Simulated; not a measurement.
## Run report: Ni, single-point calculation

Ni (3 atoms in the cell), computed with DFT r2SCAN, scalar-relativistic, plane waves, PAW, spin-polarised.

The structure derives from a Materials Project entry. It belongs to a series of runs on one base structure; here: band edges of the strained film's bulk. Figures and captions count atoms from 1; the log counts them from 0 in places.

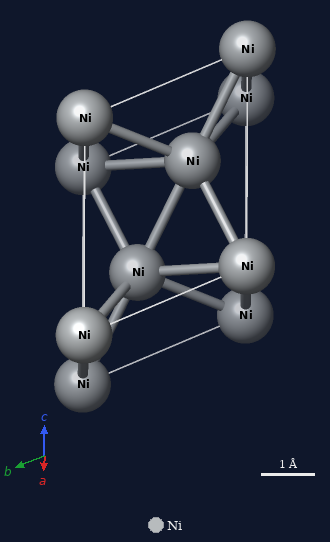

Fig. 1: The structure (ball-and-stick view of the reduced cell, seen at an oblique angle).

**Input**
```yaml
crystal:
  lattice:
    - [4.1772295057, 0.0, 0.001316572]
    - [-2.0886147529, 3.6175870491, -0.000658286]
    - [-1.3917616579, 0.0, 2.0302537985]
  atoms:
    - { symbol: Ni, position: [0.3333333333, 0.6666666667, 0.0], spin: 0.87 }
    - { symbol: Ni, position: [0.0, 0.0, 0.0], spin: 0.87 }
    - { symbol: Ni, position: [0.6666666667, 0.3333333333, 0.0], spin: 0.87 }
basis:
  ecutwfc: 500
kpoints:
  mp_grid: { grid: [9, 9, 17] }
hamiltonian:
  xc: r2scan
scf:
  occupations: { method: gaussian, width: 0.1 }
output:
  forces: true
  stress: true
  eigenvalues: true
  populations: true
magnetization:
  spin_polarized: true
```

Launch command:
```bash
dft run input.yaml --threads 8 --pin off --max-ram 20480MiB --backend cpu --events-out ev --progress --plain --runs-dir out
```

**What the program printed**
```
Engine: dft, x86_64-unknown-linux-gnu
Pseudopotentials: kind: paw
Pseudopotential: Ni, paw, valence charge 18, recommended cutoff 500 eV (meta_gga), Ni.paw
Functional definition: r2SCAN
  parameter k0 = 0.174
  parameter k1 = 0.065
  parameter a1 = 4.9479
  exchange = r2scan_x(k0 = k0, k1 = k1, a1 = a1)
  correlation = r2scan_c
Crystal: 3 atoms, lattice volume = 30.687 Å³
Basis set: ecut = 500 eV, 779 PW (Γ), exchange–correlation on 128×128×72 points (64 copies of the dense FFT grid, shifted against one another)
Bands: 34, of which v1, the nominal top of the filled ones, is band 27 counted from 1 (26 counted from 0)
Symmetry: 12 space group operations
Space group: C2/m (ITA 12), of the structure as read, at distance tolerance 3.1e-5 Å
Magnetic group: BNS 12.58 (UNI 65), of the structure as read, at distance tolerance 3.1e-5 Å
k-points: 385 of 1377
Non-local potential: Ni, projectors of the file, l = 0: 3, l = 1: 2, l = 2: 3, l = 3: 1
PAW form: soft (Blöchl's): semilocal exchange-correlation on the pseudo side does not see the compensation charge
PAW frozen core: Ni, regenerated for the run's functional (the file was generated under x = pbe(κ = 0.804, μ = 0.2195149727645171), c = pbe(β = 0.06672455060314922))
PAW one-centre angular grid: Ni, 590 points (default); XC on 160 Gauss nodes
Initial density: superposition of atomic densities (chi_scale 0.1, normalization cell)
Starting moments: Σ|m| = 2.61 μB on 3 of 3 sites
Initial wavefunctions: pseudopotential atomic-orbital guess
Functional: x = r2scan, c = r2scan; τ floored in thin density (d = 2e-4 eV/Å³)
iter 1 solved again at ethr=2.24e-3 eV; its pass at ethr=3.10e-3 eV (dr2=1.21e0 eV) is discarded
SCF iter   1: F=—  HF=-17533.153779 eV  |F-HF|=—  |Δ(HF+E_count)|=         —  Δρ=7.00e-2 (↑1.14e-2 ↓7.00e-2)  dr2=1.06e0  dr2_τ=1.72e-2  dr2_m=3.10e-1  M=2.620 μB ∫|m|=2.859 μB  β_m=1.00  ethr=2.24e-3  ⟨swp⟩=3.8  Hψ=141335  notcnv=0
Mixer restart at iter 1: flushing history
preconditioner: auto → Kerker (q_TF=auto, 2.998 Å⁻¹)  [metal: Δε(μ)=0.002 eV  Ē_g=9.802 eV  σ=0.100 eV  W_gap=0.01  n_scr=10 (ndim 8)  ℏωp=36.7 eV  f_vac=0.000  D(μ)=3.94/eV (n_scr^D=58)]
spin=Collinear: Kerker preconditioning applied to the charge; magnetization (m = ρ↑ − ρ↓) channel mixes plain (no charge-response kernel on spin).
SCF iter   2: F=—  HF=-17532.682757 eV  |F-HF|=—  |Δ(HF+E_count)|=   4.71e-1  Δρ=1.61e-2 (↑1.16e-2 ↓1.61e-2)  dr2=3.86e-2  dr2_τ=2.68e-3  dr2_m=3.95e-3  M=2.506 μB ∫|m|=2.887 μB  β_m=1.00  ethr=1.97e-3  ⟨swp⟩=4.5  Hψ=52462  notcnv=0  defer=71  κ⁻¹=1.0e0(r=1)
SCF iter   3: F=—  HF=-17533.335516 eV  |F-HF|=—  |Δ(HF+E_count)|=         —  Δρ=7.26e-2 (↑2.35e-2 ↓7.26e-2)  dr2=5.57e-1  dr2_τ=3.04e-3  dr2_m=5.60e-1  M=3.201 μB ∫|m|=3.673 μB  β_m=1.00  ethr=7.16e-5  ⟨swp⟩=2.2  Hψ=57051  notcnv=0  defer=1125
Mixer restart at iter 3: flushing history
SCF iter   4: F=—  HF=-17536.262357 eV  |F-HF|=—  |Δ(HF+E_count)|=    2.93e0  Δρ=1.26e-1 (↑4.48e-2 ↓1.26e-1)  dr2=4.48e0  dr2_τ=8.06e-3  dr2_m=5.42e-1  M=2.340 μB ∫|m|=2.916 μB  β_m=1.00  ethr=9.26e-5  ⟨swp⟩=3.4  Hψ=67149  notcnv=0  defer=1155
SCF iter   5: F=—  HF=-17535.342838 eV  |F-HF|=—  |Δ(HF+E_count)|=   9.20e-1  Δρ=2.61e-2 (↑2.61e-2 ↓2.27e-2)  dr2=4.53e-1  dr2_τ=1.27e-2  dr2_m=1.46e-3  M=2.402 μB ∫|m|=2.967 μB  β_m=1.00  ethr=9.26e-5  ⟨swp⟩=3.4  Hψ=73192  notcnv=0  defer=1249  κ⁻¹=1.0e0(r=1)
SCF iter   6: F=—  HF=-17535.687992 eV  |F-HF|=—  |Δ(HF+E_count)|=   3.45e-1  Δρ=1.80e-2 (↑9.43e-3 ↓1.80e-2)  dr2=1.61e-1  dr2_τ=3.25e-4  dr2_m=6.26e-3  M=2.349 μB ∫|m|=2.896 μB  β_m=1.00  ethr=9.26e-5  ⟨swp⟩=2.4  Hψ=54459  notcnv=0  defer=1228  κ⁻¹=2.4e-2(r=2)
SCF iter   7: F=—  HF=-17535.789115 eV  |F-HF|=—  |Δ(HF+E_count)|=   1.01e-1  Δρ=1.01e-2 (↑5.12e-3 ↓1.01e-2)  dr2=5.07e-2  dr2_τ=9.25e-5  dr2_m=3.20e-3  M=2.281 μB ∫|m|=2.807 μB  β_m=1.00  ethr=9.26e-5  ⟨swp⟩=2.0  Hψ=46277  notcnv=0  defer=1228  κ⁻¹=2.1e-4(r=3)
SCF iter   8: F=—  HF=-17535.795592 eV  |F-HF|=—  |Δ(HF+E_count)|=   6.48e-3  Δρ=7.92e-3 (↑6.23e-3 ↓7.92e-3)  dr2=2.48e-2  dr2_τ=4.88e-5  dr2_m=3.43e-4  M=2.091 μB ∫|m|=2.559 μB  β_m=1.00  ethr=9.26e-5  ⟨swp⟩=2.0  Hψ=52741  notcnv=0  defer=1236  κ⁻¹=3.7e-5(r=4)
SCF iter   9: F=—  HF=-17535.836979 eV  |F-HF|=—  |Δ(HF+E_count)|=   4.14e-2  Δρ=5.89e-3 (↑1.87e-3 ↓5.89e-3)  dr2=8.79e-3  dr2_τ=1.95e-5  dr2_m=1.42e-3  M=2.135 μB ∫|m|=2.605 μB  β_m=1.00  ethr=4.59e-5  ⟨swp⟩=2.0  Hψ=43385  notcnv=0  defer=1230  κ⁻¹=2.4e-5(r=5)
SCF iter  10: F=—  HF=-17535.841049 eV  |F-HF|=—  |Δ(HF+E_count)|=   4.07e-3  Δρ=3.72e-3 (↑1.60e-3 ↓3.72e-3)  dr2=4.47e-3  dr2_τ=7.81e-6  dr2_m=3.77e-4  M=2.155 μB ∫|m|=2.628 μB  β_m=1.00  ethr=1.63e-5  ⟨swp⟩=1.0  Hψ=26180  notcnv=0  defer=1230  κ⁻¹=4.8e-6(r=6)
SCF iter  11: F=—  HF=-17535.834472 eV  |F-HF|=—  |Δ(HF+E_count)|=   6.58e-3  Δρ=3.00e-3 (↑1.06e-3 ↓3.00e-3)  dr2=2.54e-3  dr2_τ=2.85e-6  dr2_m=3.04e-4  M=2.217 μB ∫|m|=2.701 μB  β_m=1.00  ethr=8.27e-6  ⟨swp⟩=2.0  Hψ=46027  notcnv=0  defer=1229  κ⁻¹=5.4e-7(r=7)
SCF iter  12: F=—  HF=-17535.840142 eV  |F-HF|=—  |Δ(HF+E_count)|=   5.67e-3  Δρ=1.81e-3 (↑5.48e-4 ↓1.81e-3)  dr2=8.51e-4  dr2_τ=1.28e-6  dr2_m=1.31e-4  M=2.192 μB ∫|m|=2.673 μB  β_m=1.00  ethr=4.71e-6  ⟨swp⟩=2.2  Hψ=42081  notcnv=0  defer=1215  κ⁻¹=3.3e-7(r=8)
SCF iter  13: F=—  HF=-17535.841406 eV  |F-HF|=—  |Δ(HF+E_count)|=   1.26e-3  Δρ=5.63e-4 (↑2.76e-4 ↓5.63e-4)  dr2=1.09e-4  dr2_τ=1.76e-7  dr2_m=6.77e-6  M=2.173 μB ∫|m|=2.651 μB  β_m=1.00  ethr=1.58e-6  ⟨swp⟩=2.1  Hψ=37926  notcnv=0  defer=1212  κ⁻¹=2.6e-6(r=8)
SCF iter  14: F=—  HF=-17535.841312 eV  |F-HF|=—  |Δ(HF+E_count)|=   9.48e-5  Δρ=1.04e-4 (↑1.04e-4 ↓6.17e-5)  dr2=1.35e-6  dr2_τ=2.69e-8  dr2_m=9.37e-7  M=2.169 μB ∫|m|=2.646 μB  β_m=1.00  ethr=2.02e-7  ⟨swp⟩=2.1  Hψ=40320  notcnv=0  defer=1213  κ⁻¹=3.0e-7(r=8)
SCF iter  15: F=—  HF=-17535.841352 eV  |F-HF|=—  |Δ(HF+E_count)|=   4.09e-5  Δρ=8.16e-5 (↑4.11e-5 ↓8.16e-5)  dr2=2.10e-6  dr2_τ=1.72e-8  dr2_m=1.89e-7  M=2.172 μB ∫|m|=2.649 μB  β_m=1.00  ethr=2.50e-9  ⟨swp⟩=3.0  Hψ=57539  notcnv=0  defer=1212  κ⁻¹=3.2e-7(r=8)
SCF iter  16: F=—  HF=-17535.841357 eV  |F-HF|=—  |Δ(HF+E_count)|=   4.49e-6  Δρ=2.57e-5 (↑2.57e-5 ↓2.33e-5)  dr2=3.03e-7  dr2_τ=1.47e-9  dr2_m=6.65e-9  M=2.173 μB ∫|m|=2.651 μB  β_m=1.00  ethr=2.50e-9  ⟨swp⟩=2.1  Hψ=47571  notcnv=0  defer=1212  κ⁻¹=9.4e-7(r=8)
SCF iter  17: F=—  HF=-17535.841355 eV  |F-HF|=—  |Δ(HF+E_count)|=   1.50e-6  Δρ=7.27e-6 (↑7.27e-6 ↓7.10e-6)  dr2=9.66e-9  dr2_τ=1.10e-9  dr2_m=1.25e-9  M=2.174 μB ∫|m|=2.652 μB  β_m=1.00  ethr=5.61e-10  ⟨swp⟩=2.0  Hψ=47100  notcnv=0  defer=1212  κ⁻¹=1.7e-7(r=8)
SCF iter  18: F=—  HF=-17535.841358 eV  |F-HF|=—  |Δ(HF+E_count)|=   2.08e-6  Δρ=5.01e-6 (↑3.91e-6 ↓5.01e-6)  dr2=5.85e-9  dr2_τ=2.86e-10  dr2_m=9.85e-10  M=2.174 μB ∫|m|=2.651 μB  β_m=1.00  ethr=1.79e-11  ⟨swp⟩=2.9  Hψ=55076  notcnv=0  defer=1212  κ⁻¹=8.3e-8(r=8)
SCF iter  19: F=-17535.841359 eV  HF=-17535.841359 eV  |F-HF|=8.54e-9  |Δ(HF+E_count)|=   9.57e-7  Δρ=9.19e-6 (↑2.62e-6 ↓9.19e-6)  dr2=2.10e-8  dr2_τ=3.62e-11  dr2_m=3.64e-9  M=2.173 μB ∫|m|=2.651 μB  ethr=1.08e-11  ⟨swp⟩=8.0  Hψ=135713  notcnv=0
SCF 1 converged in 19 iterations: F = -17535.841359 eV  dr2 = 2.10e-8
  greatest PAW one-centre occupation: 1.001 electrons in one spin orbital (limit 2), on the Ni atom at site 2 (counted from 0), in its partial waves of l = 1
```

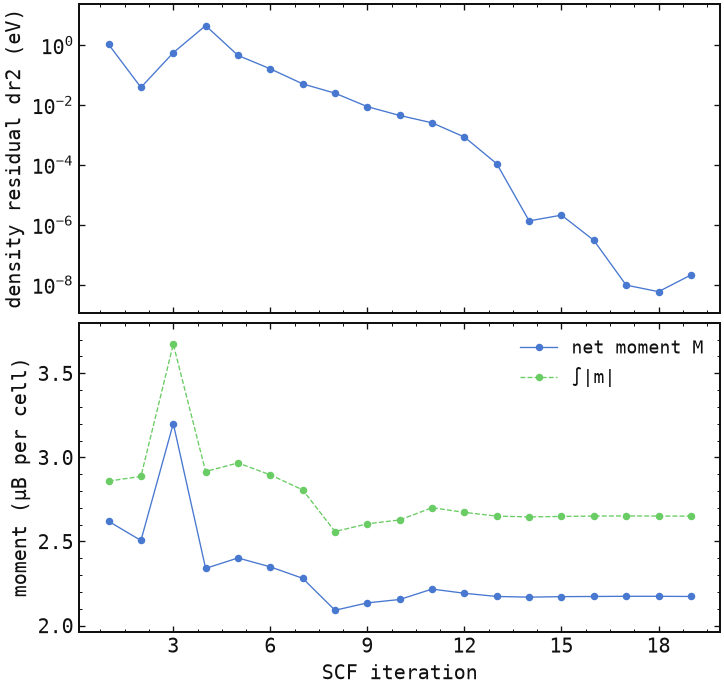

Fig. 2: Convergence of the self-consistent field: density residual dr2 and magnetic moment against the SCF iteration. The residual falls unevenly and jumps up by a factor of two or more 3 times on the way down. The net moment goes from 2.6 to 2.2 μB per cell, with excursions between 2.1 and 3.2 on the way.

```
this state was not tested for a lower state beside it, because the mixer in use, unlike msr1, does not test its closes by its own steps (another_mixer; see scf.mixing.algorithm and scf.lower_state_search)
SCF converged after 19 iterations
Magnetization: 2.1733 μB (28.0866 up, 25.9134 down)
Absolute magnetization: 2.6542 μB (∫|ρ↑−ρ↓|, with the PAW one-centre terms)
Spin contamination: 0.0562 ħ² per cell (⟨S²⟩ above its minimum at these occupations)
Per-site moments (μB) at R_I (Å): [(0.7905406979062944, 0.9948364384931876), (0.7905406979062944, 0.9948364384931876), (0.7905406979062943, 0.9948364384931876)]
Free energy (F): -17535.841359 eV
Harris-Foulkes:  -17535.841359 eV  (|F-HF|=8.54e-9)
Internal energy: -17535.823265 eV  (E = F + TS)
E sigma→0 (E₀):  -17535.832312 eV
Entropy (-TS):   -0.018093 eV (-6.031 meV/atom)
Fermi energy:    19.555026 eV
--- Per-component energies (eV) ---
  E_band       = -861.404984
  E_kinetic    = 848.631792
  E_local      = -10023.884826  (includes V_loc(G=0)·N_el)
  E_nonlocal   = 1919.559179
  E_hartree    = 4199.758908
  E_xc         = -237.822452
  E_vxc        = -353.180761  (∫ρ·V_xc dr)
  E_paw        = -4930.973328  (= ΣΔE_a)
  E_vpaw       = -1678.292846  (= ΣTr[D̂ρ^β])
  E_aug_tail   = 0.000730  (compensation charges beyond the density's cutoff)
  E_vtau       = 26.224912  (kinetic-family band-sum trace: ∫τ·v_τ [+ j·A + Jᵃ·Aᵃ] dr)
  E_ewald      = -9310.193061
  E_core_change = -0.900206  (= ΣΔE_core)
  E_smearing   = -0.018093  (= −TS)
  E_closure    = -0.000000  (closes the sum)
  Σ components = -17535.841359   (vs F -17535.841359, Δ=0.00e0)
--- Forces (eV/Å), atoms counted from 1 ---
  atom   1  Ni     0.00000000     0.00000000     0.00000000
  atom   2  Ni     0.00000000     0.00000000     0.00000000
  atom   3  Ni    -0.00000000     0.00000000     0.00000000
  max |Σ_I F_I| component: 4.71e-25 eV/Å
--- Stress (GPa, compression-positive) ---
       10.187660       0.000000       0.004103
        0.000000      10.181752       0.000000
        0.004112       0.000000      -0.034205
  P = ⅓ Tr σ = 6.7784 GPa (67.784 kbar)
--- Band table (eV; the first three rows and the last of 770) ---
  k-point 0 ↑: bands = ["-88.3190", "-88.2612", "-88.2612", "-47.2690", "-47.2690", "-47.2559", "-47.2559", "-47.1120", "-47.1120", "-47.0715", "-47.0709", "-47.0410", "9.5754", "15.1387", "15.1387", "15.4145", "15.4145", "16.2272", "16.2272", "16.2639", "16.4786", "16.4818", "17.6360", "17.6360", "17.8294", "17.8309", "18.0885", "18.0885", "24.6968", "24.6968", "27.4989", "27.4989", "30.9164", "30.9164"]
  k-point 1 ↑: bands = ["-88.3177", "-88.2612", "-88.2612", "-47.2760", "-47.2760", "-47.2477", "-47.2477", "-47.1132", "-47.1132", "-47.0727", "-47.0720", "-47.0496", "9.7162", "15.1733", "15.1733", "15.4123", "15.4123", "16.1731", "16.1731", "16.2308", "16.5039", "16.5070", "17.5777", "17.5777", "17.8219", "17.8232", "18.1785", "18.1785", "24.7275", "24.7275", "27.2485", "27.2485", "31.4561", "31.4561"]
  k-point 2 ↑: bands = ["-88.3140", "-88.2612", "-88.2612", "-47.2833", "-47.2833", "-47.2380", "-47.2380", "-47.1156", "-47.1156", "-47.0772", "-47.0752", "-47.0732", "10.1312", "15.2539", "15.2539", "15.4024", "15.4024", "16.0622", "16.0622", "16.1433", "16.5678", "16.5707", "17.5053", "17.5053", "17.8109", "17.8115", "18.3106", "18.3106", "24.7952", "24.7952", "26.8533", "26.8533", "32.7242", "32.7242"]
  k-point 384 ↓: bands = ["-86.9702", "-86.9411", "-86.9411", "-46.0212", "-46.0212", "-45.8603", "-45.8240", "-45.8240", "-45.8069", "-45.8069", "-45.7858", "-45.7771", "11.4337", "14.8628", "14.8628", "16.7242", "16.7242", "16.9636", "17.5213", "17.5213", "17.8553", "17.8553", "17.9071", "18.3804", "18.4033", "18.8872", "19.7443", "19.7443", "21.1271", "21.1271", "28.0508", "28.0508", "38.9708", "38.9708"]
--- Löwdin populations: 3 sites ---
  site symbol       q [e]    m [muB]
     0     Ni     17.7768     0.7709
     1     Ni     17.7768     0.7709
     2     Ni     17.7768     0.7709
  spilling = 0.012401 (of n_electrons = 54.000000)
```

**File populations.tsv**
```
# site	symbol	l	j	q_up	q_dn
# orbitals = lowdin
# n_electrons = 54.000000
# spilling = 0.012401
0	Ni	0_3S	-	0.997524	0.997649
0	Ni	0_4S	-	0.470966	0.491470
0	Ni	1_3P	-	2.998969	2.998958
0	Ni	2_3D	-	4.806395	4.014851
1	Ni	0_3S	-	0.997524	0.997649
1	Ni	0_4S	-	0.470966	0.491470
1	Ni	1_3P	-	2.998969	2.998958
1	Ni	2_3D	-	4.806395	4.014851
2	Ni	0_3S	-	0.997524	0.997649
2	Ni	0_4S	-	0.470966	0.491470
2	Ni	1_3P	-	2.998969	2.998958
2	Ni	2_3D	-	4.806395	4.014851
```

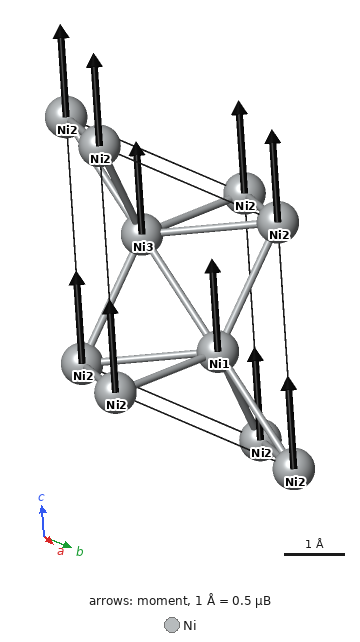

Fig. 3: Magnetic moments of the sites as black arrows (ball-and-stick view of the reduced cell, seen slightly off an axis; atoms are numbered from 1 in the order of the input); small moments hardly show. The run is collinear, so the axis drawn is arbitrary. Site moments: all 3 Ni atoms (0.79 μB). They are counted near the atoms and needn't add up to the moment of the cell.

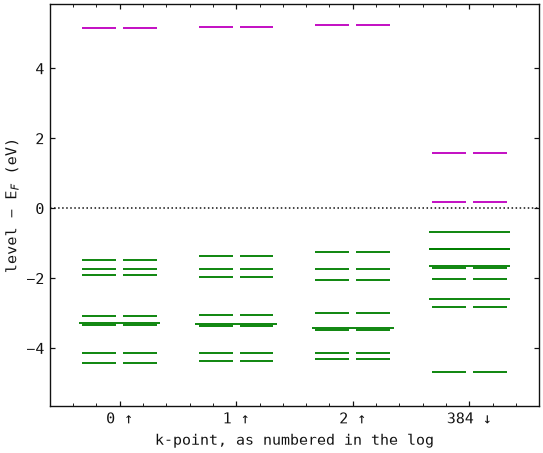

Fig. 4: Kohn–Sham levels near the Fermi level (dotted) at the few k-points that the log prints; levels within 0.02 eV of each other stand side by side. The system is metallic on the full mesh.

**Results in brief**

| quantity | value |
| --- | --- |
| outcome | converged |
| space group (tolerance 0.01 Å) | R-3m (166) |
| electrons treated | 54 |
| free energy | −17535.8414 eV |
| Fermi energy | 19.555 eV |
| gap on the k-point mesh | none (metallic) |
| net moment of the cell | 2.17 μB |
| integrated absolute moment | 2.65 μB |
| pressure | 6.78 GPa |
| largest force (length of the vector) | under 0.001 eV/Å |
| hardware | 8 threads of AMD EPYC (Zen 3), 189 GiB of memory available, shared host |
| wall time | 51 s (CPU time 5.7 min) |
| peak memory | 1.1 GiB |

**Remarks**

The electronic state found may not be the lowest one. Warnings of the run: the state was not tested for a lower one.
